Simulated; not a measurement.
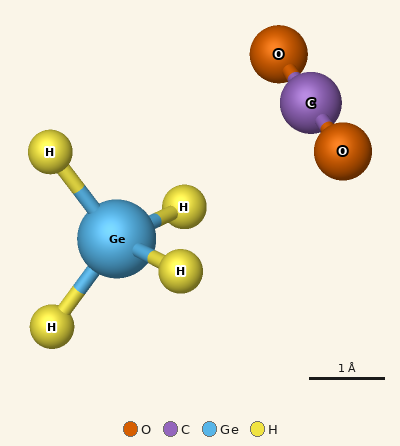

Figure 1. The structure as given in the input (ball-and-stick view, seen at a tilt). Sticks mark near contacts. Bond lengths as drawn: C–O 1.16 Å and Ge–H 1.53 to 1.54 Å.

Frequency calculation of CH4GeO2

CH4GeO2, computed with RKS PBE0-D4/def2-TZVP.

The geometry comes from this level: PBE0-D4/def2-TZVP. Figures and captions count atoms from 1; the log counts them from 0 in places.

Input
```yaml
crystal:
  periodic: [false, false, false]
  atoms:
    - {symbol: O, position_ang: [-0.344549, -0.669946, -2.990390]}
    - {symbol: C, position_ang: [-0.025711, 0.280381, -2.414137]}
    - {symbol: O, position_ang: [0.293465, 1.231902, -1.837985]}
    - {symbol: Ge, position_ang: [0.016920, -0.163855, 1.450841]}
    - {symbol: H, position_ang: [-0.151603, -0.928890, 2.770186]}
    - {symbol: H, position_ang: [1.476365, 0.278862, 1.292955]}
    - {symbol: H, position_ang: [-0.902989, 1.062707, 1.443191]}
    - {symbol: H, position_ang: [-0.361998, -1.091263, 0.285340]}
basis:
  gaussian: {orbitals: def2-TZVP}
hamiltonian: {xc: pbe0, dispersion: d4}
phonons: {temperatures: {t_min: 298.15, t_max: 900, t_step: 200}}
```

Command:
```bash
dft run in.yaml --threads 4 --pin off --events-out ev --progress --plain --max-ram 9574MiB
```

Output
```
Functional definition: PBE0
  name "PBE0"
  cite "Adamo & Barone, J. Chem. Phys. 110, 6158 (1999) doi:10.1063/1.478522"
  cite "Perdew, Burke & Ernzerhof, Phys. Rev. Lett. 77, 3865 (1996) doi:10.1103/PhysRevLett.77.3865"
  parent pbe
  parameter a = 0.25
  parameter kappa = 0.804
  parameter beta = 0.06672455060314922
  exchange = (1 - a)*pbe_x(kappa = kappa, mu = beta*pi^2/3) + a*exact_x
  correlation = pbe_c(beta = beta)
1059 factors; their error is unknown
mean field evaluation 1: about -61700.3877 eV, gradient 5.0e1 eV
mean field evaluation 2: about -61696.4487 eV, gradient 7.1e1 eV
mean field evaluation 4: about -61703.8485 eV, gradient 1.3e0 eV
mean field evaluation 8: about -61703.8520 eV, gradient 7.3e-2 eV
mean field evaluation 16: about -61704.1444 eV, gradient 1.7e-5 eV
mean field -61704.14444068 eV, -2267.5854836236 hartree, gradient 1.7e-5 eV, S^2 0.000000; 0 other end points of the search recorded, 0 dependent functions left out
the calculation of the forces begins
reference -61704.14446928 eV, -2267.5854846748 hartree; 29, 29 occupied and 136, 136 virtual orbitals, 1059 factors
these checks for a lower state are left out or cut short: stability, starts, cluster_reference, orbital_swaps, neighbouring_geometries, increment
1059 factors; their error is unknown
mean field -61704.14440027 eV, -2267.5854821388 hartree, gradient 1.6e-6 eV, S^2 0.000000; 0 other end points of the search recorded, 0 dependent functions left out
[... from here on the field's lines of each further geometry are left out, up to the last ...]
the calculation of the forces begins
reference -61704.14443795 eV, -2267.5854835235 hartree; 29, 29 occupied and 136, 136 virtual orbitals, 1059 factors
these checks for a lower state are left out or cut short: stability, starts, cluster_reference, orbital_swaps, neighbouring_geometries, increment
1059 factors; their error is unknown
mean field evaluation 320: about -61704.1444 eV, gradient 5.0e-5 eV
mean field -61704.14440574 eV, -2267.5854823399 hartree, gradient 1.4e-6 eV, S^2 0.000000; 0 other end points of the search recorded, 0 dependent functions left out
the calculation of the forces begins
reference -61704.14443435 eV, -2267.5854833910 hartree; 29, 29 occupied and 136, 136 virtual orbitals, 1059 factors
Total energy: -61704.23410949 eV, -2267.5887788915 hartree
Atom 0 at    -0.344549    -0.669946    -2.990390 Å, force    -0.000865    -0.002798    -0.004432 eV/Å
Atom 1 at    -0.025711     0.280381    -2.414137 Å, force    -0.001246    -0.002982     0.003203 eV/Å
Atom 2 at     0.293465     1.231902    -1.837985 Å, force     0.001534     0.004463     0.000759 eV/Å
Atom 3 at     0.016920    -0.163855     1.450841 Å, force     0.000066     0.000241    -0.000261 eV/Å
Atom 4 at    -0.151603    -0.928890     2.770186 Å, force    -0.000155    -0.000302     0.000474 eV/Å
Atom 5 at     1.476365     0.278862     1.292955 Å, force     0.000623     0.000270     0.001205 eV/Å
Atom 6 at    -0.902989     1.062707     1.443191 Å, force    -0.000125     0.000532     0.001106 eV/Å
Atom 7 at    -0.361998    -1.091263     0.285340 Å, force     0.000168     0.000576    -0.002053 eV/Å
Dipole moment:     0.005728     0.016936     0.008727 e Å
Vibrations: 13.57 31.06 46.30 74.24 122.74 683.87 686.62 818.63 821.56 824.88 923.14 925.45 1394.14 2158.85 2172.19 2177.94 2180.73 2452.14 cm⁻¹, zero-point energy 1.147354 eV
```

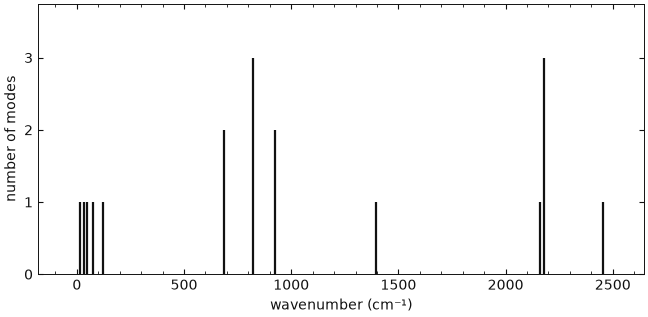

Figure 2. Harmonic vibrational wavenumbers from the force constants; neighbouring modes closer than 11 cm⁻¹ are counted in one stick. 18 modes from 13 to 2452 cm⁻¹, none imaginary.

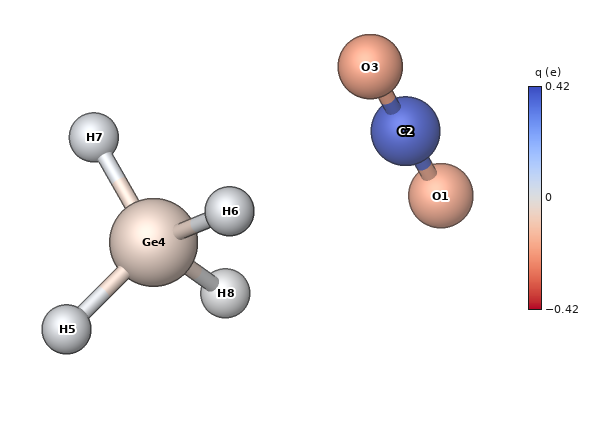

Figure 3. Mulliken charges, as the colour of each atom (ball-and-stick view, seen at a tilt; atoms are numbered from 1 in the order of the input; Mulliken charges depend strongly on the basis). By element: O −0.20 to −0.19, C +0.40, Ge −0.05 and H 0.00 to +0.01 e.

Key numbers

- outcome: converged
- total energy: −61704.2341 eV
- mean-field energy: −61704.1445 eV
- dispersion energy: −0.0896 eV
- largest force (length of the vector): 0.005 eV/Å
- dipole moment: 0.10 D
- hardware: 4 threads of Arm Neoverse V2, 23 GiB of memory available, shared host
- wall time: 54 s (CPU time 3.3 min)
- peak memory: 0.5 GiB
